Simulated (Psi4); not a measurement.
**CH3Cl (chloromethane) at wB97M-V/def2-TZVPP**

Aim: the vertical ionisation energy of CH3Cl (chloromethane) at wB97M-V/def2-TZVPP, from 2 runs. 

The calculation is run with Psi4 1.11.

**Measured values to compare with.**

NIST CCCBDB quotes, for the gas: vertical ionisation energy 11.29 eV; dipole moment 1.87 D.

The results are compared with them further down.

### Step 1. The molecule

CH3Cl: 5 atoms, total charge 0, spin state singlet. SMILES: `CCl`. The coordinates come from a PBE0-D4/def2-TZVP relaxation.

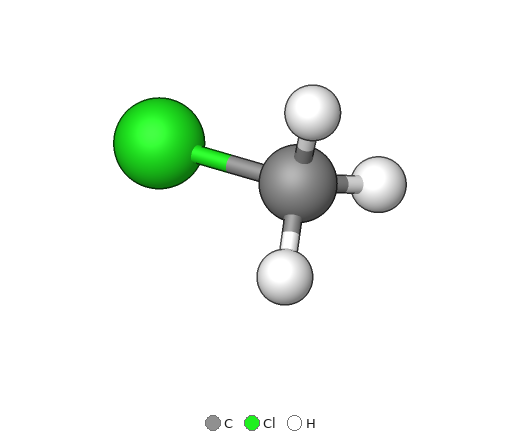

The structure, seen from a chosen angle (carbon grey, chlorine green, hydrogen white).

### Step 2. A single-point energy at wB97M-V/def2-TZVPP

File ch3cl.py:

```python
import psi4

psi4.set_memory('1600 MB')
psi4.set_num_threads(1)
psi4.core.set_output_file('run.log', False)

m = psi4.geometry("""
C
Cl 1 1.77297
H 1 1.087452 2 108.65498
H 1 1.087548 3 110.28018 2 118.98597
H 1 1.087527 3 110.28189 4 122.03188
units angstrom
symmetry c1
""")

psi4.set_options({
    'basis': 'def2-TZVPP',
    'puream': True,
    'e_convergence': 1e-09,
    'd_convergence': 1e-08,
    'scf_type': 'pk',
    'dft_radial_points': 99,
    'dft_spherical_points': 590,
})

result, w = psi4.energy("wb97m-v", return_wfn=True)
print('E =', round(result, 9))
```

Started as:

```bash
$ python ch3cl.py
```

run.log:

```text
[...]
  Running in c1 symmetry.
[...]
  Nuclear repulsion =   51.538279347123733
[...]
  Multiplicity = 1
[...]
  Nalpha       = 13
  Nbeta        = 13
[...]
    Number of basis functions: 115
[...]
   @RKS iter   1:  -500.02237159406053   -3.04379e-01   3.37107e-03 ADIIS/DIIS
[...]
   @RKS iter  10:  -500.08595086078140   -8.64020e-12   4.33952e-09 DIIS
[...]
    Orbital Energies [Eh]
    ---------------------
    Doubly Occupied:
       1A   -101.859194     2A    -10.396310     3A     -9.631785
       4A     -7.336381     5A     -7.328135     6A     -7.328135
       7A     -0.974722     8A     -0.793232     9A     -0.555123
      10A     -0.555099    11A     -0.509945    12A     -0.394512
      13A     -0.394506
[...]
  @RKS Final Energy:  -500.08595086078140
   => Energetics <=
    Nuclear Repulsion Energy =             51.5382793471237335
    One-Electron Energy =                -790.7473510177270555
    Two-Electron Energy =                 265.2890251792482559
    DFT Exchange-Correlation Energy =     -26.2730631887660238
    Empirical Dispersion Energy =           0.0000000000000000
    VV10 Nonlocal Energy =                  0.1071588193396642
    Total Energy =                       -500.0859508607813950
[...]
 Multipole Moments:
 ------------------------------------------------------------------------------------
     Multipole            Electronic (a.u.)      Nuclear  (a.u.)        Total (a.u.)
 ------------------------------------------------------------------------------------
 L = 1.  Multiply by 2.5417464519 to convert [e a0] to [Debye]
 Dipole X            :         -0.0000006            0.0000053            0.0000047
 Dipole Y            :          0.0001967           -0.0002127           -0.0000160
 Dipole Z            :          4.1760198           -4.9138213           -0.7378015
 Magnitude           :                                                    0.7378015
[...]
```

On the terminal:

```text
E = -500.085950861
```

Run time: 47 s. Hardware: 1 thread of Intel Xeon 6975P-C (Granite Rapids), shared host; peak memory 0.85 GiB.

### Step 3. The doublet cation, same level

File ch3cl.xyz:

```xyz
5
CH3Cl
C     -0.120900     0.010000     0.051300
Cl     1.469400    -0.290800    -0.672500
H     -0.284800    -0.715400     0.844700
H     -0.880000    -0.097100    -0.720100
H     -0.133800     1.019700     0.455100
```

File ch3cl.py:

```python
import psi4

psi4.set_memory('1600 MB')
psi4.set_num_threads(1)
psi4.core.set_output_file('psi4.out', False)

with open('ch3cl.xyz') as f:
    atoms = ''.join(f.readlines()[2:])
molecule = psi4.geometry('1 2\n' + atoms + 'symmetry c1\nno_reorient\nno_com')

options = {'basis': 'def2-TZVPP', 'reference': 'uks', 'puream': True, 'e_convergence': 1e-09, 'd_convergence': 1e-08, 'scf_type': 'pk', 'dft_radial_points': 99, 'dft_spherical_points': 590, 'maxiter': 200}
psi4.set_options(options)

e, wfn = psi4.energy("WB97M-V", return_wfn=True)
print('E =', round(e, 9))
for k, v in sorted(psi4.core.scalar_variables().items()):
    print(f'{k:45s} {v:18.10f}')
```

Started as:

```bash
$ python ch3cl.py
```

psi4.out:

```text
[...]
  Running in c1 symmetry.
[...]
  Nuclear repulsion =   51.538287153676670
[...]
  Multiplicity = 2
[...]
  Nalpha       = 13
  Nbeta        = 12
[...]
    Number of basis functions: 115
[...]
   @UKS iter   1:  -499.59880381055910    1.19192e-01   3.27277e-03 DIIS/ADIIS
[...]
   @UKS iter  12:  -499.67102113213798   -1.36424e-11   8.97681e-09 DIIS
[...]
   @S^2 Observed:                7.526284382E-01
[...]
    Orbital Energies [Eh]
    ---------------------
    Alpha Occupied:
       1A   -102.258703     2A    -10.668396     3A    -10.023933
       4A     -7.737533     5A     -7.723791     6A     -7.715858
       7A     -1.323632     8A     -1.083898     9A     -0.852353
      10A     -0.831127    11A     -0.825196    12A     -0.747083
      13A     -0.717230
    Alpha Virtual:
      14A     -0.169594    15A     -0.090153    16A     -0.044057
      17A     -0.038485    18A      0.007013    19A      0.046297
      20A      0.052858    21A      0.113745    22A      0.134640
      23A      0.150507    24A      0.179055    25A      0.190196
[...]
  @UKS Final Energy:  -499.67102113213798
   => Energetics <=
    Nuclear Repulsion Energy =             51.5382871536766700
    One-Electron Energy =                -782.0341176652148079
    Two-Electron Energy =                 256.8147523815970317
    DFT Exchange-Correlation Energy =     -26.0942678660802336
    Empirical Dispersion Energy =           0.0000000000000000
    VV10 Nonlocal Energy =                  0.1043248638833426
    Total Energy =                       -499.6710211321379802
[...]
 Multipole Moments:
 ------------------------------------------------------------------------------------
     Multipole            Electronic (a.u.)      Nuclear  (a.u.)        Total (a.u.)
 ------------------------------------------------------------------------------------
 L = 1.  Multiply by 2.5417464519 to convert [e a0] to [Debye]
 Dipole X            :        -42.2898661           43.3801750            1.0903089
 Dipole Y            :          8.6396346           -8.8371153           -0.1974806
 Dipole Z            :         19.3923267          -19.9271620           -0.5348353
 Magnitude           :                                                    1.2303743
[...]
```

The script printed:

```text
E = -499.671021132
CURRENT ENERGY                                   -499.6710211321
CURRENT REFERENCE ENERGY                         -499.6710211321
DD SOLVATION ENERGY                                 0.0000000000
DFT FUNCTIONAL TOTAL ENERGY                      -499.6710211321
DFT TOTAL ENERGY                                 -499.6710211321
DFT VV10 ENERGY                                     0.1043248639
DFT XC ENERGY                                     -26.0942678661
GRID ELECTRONS ALPHA                               13.0000000267
GRID ELECTRONS BETA                                12.0000000252
GRID ELECTRONS TOTAL                               25.0000000519
NUCLEAR REPULSION ENERGY                           51.5382871537
ONE-ELECTRON ENERGY                              -782.0341176652
PCM POLARIZATION ENERGY                             0.0000000000
PE ENERGY                                           0.0000000000
SCF ITERATION ENERGY                             -499.6710211321
SCF ITERATIONS                                     12.0000000000
SCF TOTAL ENERGY                                 -499.6710211321
TWO-ELECTRON ENERGY                               256.8147523816
XC GRID RADIAL POINTS                              99.0000000000
XC GRID SPHERICAL POINTS                          590.0000000000
XC GRID TOTAL POINTS                           277705.0000000000
```

It took 72 s on 1 thread of Intel Xeon 6975P-C (Granite Rapids), shared host; peak memory 0.85 GiB.

### Step 4. Summary of results

Level: wB97M-V/def2-TZVPP.

| quantity | value |
| --- | --- |
| singlet CH3Cl: total energy | -500.08595 Eh |
| singlet CH3Cl: dipole moment | 1.88 D |
| singlet CH3Cl: HOMO energy | -10.74 eV |
| singlet CH3Cl: LUMO energy | 2.69 eV |
| singlet CH3Cl: HOMO–LUMO gap | 13.43 eV |
| doublet cation: total energy | -499.67102 Eh |
| doublet cation: HOMO energy (highest over α and β) | -19.16 eV |
| doublet cation: LUMO energy (lowest over α and β) | -11.79 eV |
| doublet cation: ⟨S²⟩ | 0.753 |
| vertical ionisation energy (to the doublet cation) | 11.291 eV |

The vertical ionisation energy comes to 11.29 eV (1089 kJ/mol). −ε(HOMO) before ionisation, 10.74 eV, is 0.56 eV below this ionisation energy. The measured vertical value is 11.29 eV (NIST CCCBDB): this level is within 0.01 eV. At wB97M-V/def2-TZVPP: Experiment gives 1.87 D for the dipole moment (NIST CCCBDB), so the computed value is within 0.01 D.
